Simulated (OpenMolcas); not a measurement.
Energy and gradient calculation, with input and output: SiH₂O

The run: energy and gradient calculation of SiH₂O, SMILES O=[SiH2]. Method and program: B3P86/ANO-XS-VDZP, RKS, DKH2 (OpenMolcas 26.06).

The geometry comes from this level: PBE0-D4/def2-TZVP.

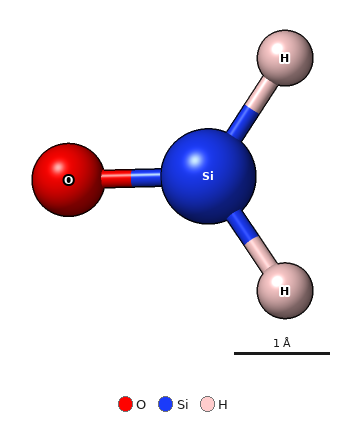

Fig. 1: The structure as given in the input (ball-and-stick view, seen at a tilt). Bond lengths as drawn: H–Si 1.49 Å and O–Si 1.52 Å.

Input
```
&GATEWAY
 Coord
 4
 angstrom
 O       -0.283200       0.413500       1.469500
 Si      -0.006700       0.009800       0.034900
 H        0.439900      -1.346000      -0.376200
 H       -0.150000       0.922700      -1.128300
 Basis = ANO-XS-VDZP
 Group = NoSym

&SEWARD
 Relativistic = R02E00

&SCF
 KSDFT = HYB_GGA_XC_B3P86
 PrOrbitals = 1 1

&ALASKA
```

Machine: 1 thread of Arm Neoverse V1, 24 GiB of memory available, shared host.

Launched with:
```bash
export MOLCAS_MEM=1860
pymolcas run.inp > run.log
```

What the program printed
```
--- Start Module: gateway ---

                                              &GATEWAY

                       available to each process: 1.9 GB of memory, 1 thread

++    Symmetry information:
      ---------------------

                    Character Table for C1

                             E
                    a        1  x, y, xy, Rz, z, xz, Ry, yz, Rx, I
--

++    Basis set information:
      ----------------------

      Basis set label: O.ANO-XS...3S2P1D.

      Electronic valence basis set:
      ------------------
      Associated Effective Charge   8.000000 au
      Associated Actual Charge      8.000000 au
      Nuclear Model: Finite nucleus - Gaussian distribution
        Gaussian exponent, Xi/bohr**(-2):  5.86314E+08

      Shell  nPrim  nBasis  Cartesian Spherical Contaminant
         s       8       3        X
         p       4       2        X
         d       1       1                 X

      Basis set label: SI.ANO-XS...4S3P1D.

      Electronic valence basis set:
      ------------------
      Associated Effective Charge  14.000000 au
      Associated Actual Charge     14.000000 au
      Nuclear Model: Finite nucleus - Gaussian distribution
        Gaussian exponent, Xi/bohr**(-2):  4.34677E+08

      Shell  nPrim  nBasis  Cartesian Spherical Contaminant
         s      11       4        X
         p       7       3        X
         d       1       1                 X

      Basis set label: H.ANO-XS...2S1P.

      Electronic valence basis set:
      ------------------
      Associated Effective Charge   1.000000 au
      Associated Actual Charge      1.000000 au
      Nuclear Model: Finite nucleus - Gaussian distribution
        Gaussian exponent, Xi/bohr**(-2):  2.12482E+09

      Shell  nPrim  nBasis  Cartesian Spherical Contaminant
         s       4       2        X
         p       1       1        X
--

++    Molecular structure info:
      -------------------------

                    ************************************************
                    **** Cartesian Coordinates / bohr, angstrom ****
                    ************************************************

     Center  Label                x              y              z                     x              y              z
        1      O1              -0.535170       0.781402       2.776953             -0.283200       0.413500       1.469500
        2      SI2             -0.012661       0.018519       0.065951             -0.006700       0.009800       0.034900
        3      H3               0.831291      -2.543571      -0.710915              0.439900      -1.346000      -0.376200
        4      H4              -0.283459       1.743650      -2.132178             -0.150000       0.922700      -1.128300

                    ***************************************
                    *    InterNuclear Distances / bohr    *
                    ***************************************

               1 O1            2 SI2           3 H3            4 H4
    1 O1       0.000000
    2 SI2      2.864356        0.000000
    3 H3       5.008780        2.807149        0.000000
    4 H4       5.008876        2.807344        4.652196        0.000000

                    *******************************************
                    *    InterNuclear Distances / angstrom    *
                    *******************************************

               1 O1            2 SI2           3 H3            4 H4
    1 O1       0.000000
    2 SI2      1.515752        0.000000
    3 H3       2.650532        1.485479        0.000000
    4 H4       2.650583        1.485583        2.461836        0.000000

                    **************************************
                    *    Valence Bond Angles / degree    *
                    **************************************
                          Atom centers                 Phi
                      1 O1       2 SI2      3 H3       124.05
                      1 O1       2 SI2      4 H4       124.04
                      3 H3       2 SI2      4 H4       111.91
--

            Nuclear Potential Energy             52.48478998 au

--- Stop Module: gateway /rc=_RC_ALL_IS_WELL_ ---

--- Start Module: seward ---

                                              &SEWARD

                       available to each process: 1.9 GB of memory, 1 thread

               SEWARD will generate:
                  Multipole Moment integrals up to order  2
                  Kinetic Energy integrals
                  Nuclear Attraction integrals (finite nuclei - Gaussian type)
                  One-Electron Hamiltonian integrals
                  Velocity integrals
                  Relativistic Douglas-Kroll-Hess integrals:
                    - Parametrization         : EXP
                    - DKH order of Hamiltonian: 2
                    - DKH order of Properties : 0
                         - multipole moment operators
                         - electric potential operators
                         - contact operators
                  Orbital angular momentum around ( -0.1818   0.2655   0.9437 )
                  Velocity quadrupole around ( -0.1818   0.2655   0.9437 )
                  Two-Electron Repulsion integrals

                   Integrals are discarded if absolute value <: 1.00E-14
                   Integral cutoff threshold is set to       <: 1.00E-16

            Nuclear Potential Energy             52.48478998 au

      Basis set specifications :
      Symmetry species         a
      Basis functions           42

--- Stop Module: seward /rc=_RC_ALL_IS_WELL_ ---

--- Start Module: scf ---

                                                &SCF

                       available to each process: 1.9 GB of memory, 1 thread

 ###############################################################################
 ###     Minimized-density-differences option turned off!                    ###
 ###############################################################################
++    Input section:
      --------------

      Header of the integral files:

      Cartesian coordinates in angstrom:
      -----------------------------------------------------
      No.  Label        X            Y            Z
      -----------------------------------------------------
       1   O1        -0.28320000   0.41350000   1.46950000
       2   SI2       -0.00670000   0.00980000   0.03490000
       3   H3         0.43990000  -1.34600000  -0.37620000
       4   H4        -0.15000000   0.92270000  -1.12830000
      -----------------------------------------------------
      Nuclear repulsion energy =   52.48478998
--

++    Orbital specifications:
      -----------------------

      Symmetry species               1
                                     a
      Frozen orbitals                0
      Occupied orbitals             12
      Secondary orbitals            30
      Deleted orbitals               0
      Total number of orbitals      42
      Number of basis functions     42
--

      Molecular charge                           0.000

      Numerical integration parameters
      --------------------------------
      Radial quadrature type:                         MHL
      Size of radial grid:                            75
      Lebedev angular grid:                           29
      Angular grid pruned with the crowding factor:  3.00E+00
                                 and fading factor:  6.00E+00
      Screening threshold for integral computation:   1.00E-11
      Radial quadrature accuracy:                     1.00E-25
      Maximum batch size:                             128
      AO values are stored on disk
      The same grid will be used for all iterations.

      DFT functional specifications
      -----------------------------
      Using Libxc version: 6.2.2
      Please cite the following reference:
      S. Lehtola, C. Steigemann, M. J.T. Oliveira, and M. A.L. Marques.,  SoftwareX 7, 1–5 (2018) doi:10.1016/j.softx.2017.11.002

      * B3P86
        - Defined through Gaussian implementation. doi:

++    Optimization specifications:
      ----------------------------

      SCF Algorithm: Conventional
      D(i)-D(i-1) density differences are used
      Number of density matrices in core                 5
      Maximum number of NDDO SCF iterations            400
      Maximum number of HF SCF iterations              400
      Threshold for SCF energy change             1.00E-09
      Threshold for density matrix                1.00E-04
      Threshold for Fock matrix                   1.50E-04
      Threshold for linear dependence             1.00E-09
      Threshold at which DIIS is turned on        1.50E-01
      Maximum depth in the DIIS procedure                5
      Maximum depth in the BFGS Hessian update          30
      Threshold at which QNR/C2DIIS is turned on  7.50E-02
      Threshold for Norm(delta) (QNR/C2DIIS)      1.00E-03
      All orbitals punched on: SCFORB
--

      Input vectors read from INPORB
      Orbital file label: *Guess orbitals

++ Convergence information
                                   [...]      iterations: Energy and convergence statistics

Iter     Tot. [...]      One-elec.       Two-elec.     Energy      Max Dij or  Max Fij      DNorm      TNorm      AccCon     Time
         Energy          Energy          Energy        Change      Delta Norm                                                in Sec.
   1  -366.104234585  -634.673785733   216.084761165   0.00E+00    8.21E-01*   1.89E-01*    6.64E+00   8.96E+01   None         0.
   2  -362.878541098  -627.732115380   212.368784300   3.23E+00*   4.53E-01*   1.04E-01*    6.89E+00   8.85E+01   EDIIS        0.
   3  -366.384943694  -634.965805850   216.096072174  -3.51E+00*   3.79E-01*   9.17E-02*    2.07E+00   8.97E+01   EDIIS        0.
   4  -366.480710625  -637.437248540   218.471747933  -9.58E-02*   1.00E-01*   4.68E-02*    9.74E-01   9.02E+01   EDIIS        0.
   5  -366.574176701  -634.849152536   215.790185853  -9.35E-02*   2.27E-02*   1.37E-02*    4.95E-01   8.97E+01   c2DIIS       0.
   6  -366.581902927  -635.854424115   216.787731206  -7.73E-03*   2.29E-02*   4.05E-03*    1.36E-01   8.98E+01   QNRc2DIIS    0.
   7  -366.581688048  -635.723768015   216.657289985   2.15E-04*   1.60E-02*   8.73E-03*    9.33E-02   8.98E+01   QNRc2DIIS    0.
   8  -366.582101791  -635.593003147   216.526111373  -4.14E-04*   5.95E-03*   3.25E-03*    6.47E-02   8.98E+01   QNRc2DIIS    0.
   9  -366.582193940  -635.716163970   216.649180048  -9.21E-05*   8.48E-05    3.90E-05     3.25E-02   8.98E+01   QNRc2DIIS    0.
  10  -366.582193950  -635.716149595   216.649165663  -1.03E-08*   2.04E-05    7.97E-06     3.67E-04   8.98E+01   QNRc2DIIS    0.
  11  -366.582193950  -635.716134307   216.649150375  -4.84E-10    3.00E-06    1.30E-06     7.50E-05   8.98E+01   QNRc2DIIS    0.

       Convergence after  11 Iterations
--

 *****************************************************************************************************************************
 *                                             SCF/KS-DFT Program, Final results                                             *
 *                                                       Final Results                                                       *
 *****************************************************************************************************************************

::    Total KS-DFT energy                            -366.5821939504
      One-electron energy                            -635.7161343072
      Two-electron energy                             216.6491503749
      Nuclear repulsion energy                         52.4847899819
      Kinetic energy (interpolated)                   369.4916996739
      Virial theorem                                    0.9921256534
      Total spin, S(S+1)                                0.0000000000
      Total spin, S                                     0.0000000000
      Max non-diagonal density matrix element           0.0000043558
      Max non-diagonal Fock matrix element              0.0000007658

      All orbitals with orbital energies smaller than  E(LUMO)+0.5 are printed

++    Molecular orbitals:
      -------------------

      Title: RKS-DFT orbitals

      Molecular orbitals for symmetry species 1: a

          Orbital            1         2         3         4         5         6         7         8         9        10
          Energy          -66.3205  -19.1253   -5.3610   -3.6901   -3.6847   -3.6836   -0.9460   -0.5374   -0.4064   -0.3620
          Occ. No.          2.0000    2.0000    2.0000    2.0000    2.0000    2.0000    2.0000    2.0000    2.0000    2.0000

          Orbital           11        12        13        14        15        16        17        18        19        20
          Energy           -0.3310   -0.2932   -0.0852    0.0018    0.0613    0.1455    0.2184    0.2980    0.3133    0.3502
          Occ. No.          2.0000    2.0000    0.0000    0.0000    0.0000    0.0000    0.0000    0.0000    0.0000    0.0000

          Orbital           21
          Energy            0.3895
          Occ. No.          0.0000

--

++    Molecular charges:
      ------------------

      Mulliken charges per centre and basis function type
      ---------------------------------------------------

                O1      SI2     H3      H4
      1s       1.9987  2.0000  1.0350  1.0350
      2s       1.8168  2.0014 -0.0223 -0.0223
      2px      1.4469  2.0002  0.0007  0.0004
      2pz      1.5395  2.0030  0.0006  0.0026
      2py      1.6732  2.0004  0.0036  0.0019
      3s      -0.0062  1.1702  0.0000  0.0000
      3px     -0.0084  0.5329  0.0000  0.0000
      3pz     -0.0093  0.5595  0.0000  0.0000
      3py     -0.0061  0.7736  0.0000  0.0000
      4s       0.0000  0.0349  0.0000  0.0000
      3d2+     0.0003  0.0221  0.0000  0.0000
      3d1+     0.0032  0.0602  0.0000  0.0000
      3d0      0.0042  0.0943  0.0000  0.0000
      3d1-     0.0031  0.1625  0.0000  0.0000
      3d2-     0.0003  0.0180  0.0000  0.0000
      4px      0.0000  0.0015  0.0000  0.0000
      4pz      0.0000  0.0739  0.0000  0.0000
      4py      0.0000  0.0000  0.0000  0.0000
      Total    8.4563 13.5086  1.0175  1.0176

      N-E     -0.4563  0.4914 -0.0175 -0.0176

      Total electronic charge=   24.000000

      Total            charge=   -0.000000
--

++    Static properties:
      ------------------

      LoProp Charges per center

                   O1       SI2      H3       H4
      Nuclear      8.0000  14.0000   1.0000   1.0000
      Electronic  -8.7271 -13.0431  -1.1149  -1.1149

      Total       -0.7271   0.9569  -0.1149  -0.1149
--

++    Natural Bond Order analysis
      ---------------------------
      Based on LoProp computed density
      -------------------------------------------------------------------------------------
      Atom A       Atom B       Bond Order
      -------------------------------------------------------------------------------------
      NBO located      1.001 non-bonded electrons on atom O1
      NBO located      0.979 non-bonded electrons on atom O1
      NBO located      0.992 non-bonded electrons on atom SI2
      NBO located      1.000 non-bonded electrons on atom SI2
      NBO located      0.999 non-bonded electrons on atom SI2
      NBO located      0.997 non-bonded electrons on atom SI2
      NBO located      0.997 non-bonded electrons on atom SI2
      The remaining    6.358 electrons are to be considered as diffuse
--

++    Molecular properties:
      ---------------------

      Charge (e):
                      =   -0.0000
      Dipole Moment (debye):
      Origin of the operator (angstrom)=   -0.0962    0.1405    0.4994
                   X=  6.2117E-01               Y= -9.0695E-01               Z= -3.2224E+00           Total=  3.4047E+00
      Quadrupole Moment (debye*angstrom):
      Origin of the operator (angstrom)=   -0.0962    0.1405    0.4994
                  XX= -1.7174E+01              XY=  7.0102E-01              XZ=  5.5889E-01              YY= -1.9116E+01
                  YZ= -4.2264E-01              ZZ= -2.0872E+01
      In traceless form (debye*angstrom)
                  XX=  2.8194E+00              XY=  1.0515E+00              XZ=  8.3834E-01              YY= -9.2661E-02
                  YZ= -6.3396E-01              ZZ= -2.7268E+00
--

--- Stop Module: scf /rc=_RC_ALL_IS_WELL_ ---
--- Module scf spent 2 seconds ---

--- Start Module: alaska ---

                                              &ALASKA

                       available to each process: 1.9 GB of memory, 1 thread

                     Threshold for contributions to the gradient: 1.000E-07

                    ********************************************
                    * Symmetry Adapted Cartesian Displacements *
                    ********************************************

           Irreducible representation : a
           Basis function(s) of irrep: x, y, xy, Rz, z, xz, Ry, yz, Rx, I

 Basis Label        Type   Center Phase
   1   O1           x         1     1
   2   O1           y         1     1
   3   O1           z         1     1
   4   SI2          x         2     1
   5   SI2          y         2     1
   6   SI2          z         2     1
   7   H3           x         3     1
   8   H3           y         3     1
   9   H3           z         3     1
  10   H4           x         4     1
  11   H4           y         4     1
  12   H4           z         4     1

                     No automatic utilization of translational and rotational invariance of the energy is employed.

 DFT contribution computed for a moving grid.

 Conventional ERI gradients!

 **************************************************
 *              Molecular gradients               *
 **************************************************

  Irreducible representation: a
 ------------------------------------------------------------------------------------------
                              X                       Y                       Z
 ------------------------------------------------------------------------------------------
  O1                7.13374475412554E-03   -1.04166218876030E-02   -3.70231598253099E-02
  SI2              -6.22423914187120E-03    9.07465865970947E-03    3.23639222659189E-02
  H3               -1.25800763259343E-03    3.75615170368127E-03    1.31653687945033E-03
  H4                3.48502020334041E-04   -2.41418847580954E-03    3.34270067987008E-03
 ------------------------------------------------------------------------------------------

--- Stop Module: alaska /rc=_RC_ALL_IS_WELL_ ---

.##################.
.# Happy landing! #.
.##################.

    Timing: Wall=3.61 User=2.86 System=0.74
```

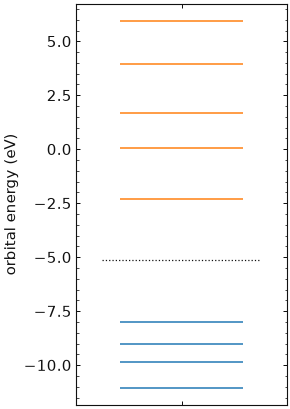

Fig. 2: Orbital energies near the frontier; the dotted line parts filled from empty levels, and levels within 0.02 eV of each other stand side by side. Highest filled −7.98 eV, lowest empty −2.32 eV, 5.66 eV apart.

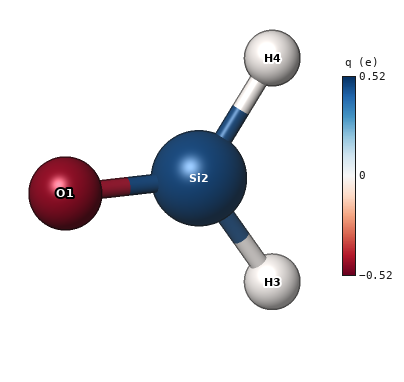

Fig. 3: Mulliken charges, as the colour of each atom (ball-and-stick view, seen at a tilt; atoms are numbered from 1 in the order of the input). By element: O −0.46, Si +0.49 and H −0.02 e.

Results in brief

- outcome: converged
- total energy: −366.582194 hartree
- basis functions: 42
- largest force: 2.011 eV/Å
- HOMO: −7.98 eV
- LUMO: −2.32 eV
- dipole moment: 3.40 debye
- wall time: 3.9 s
- peak memory: 0.38 GiB
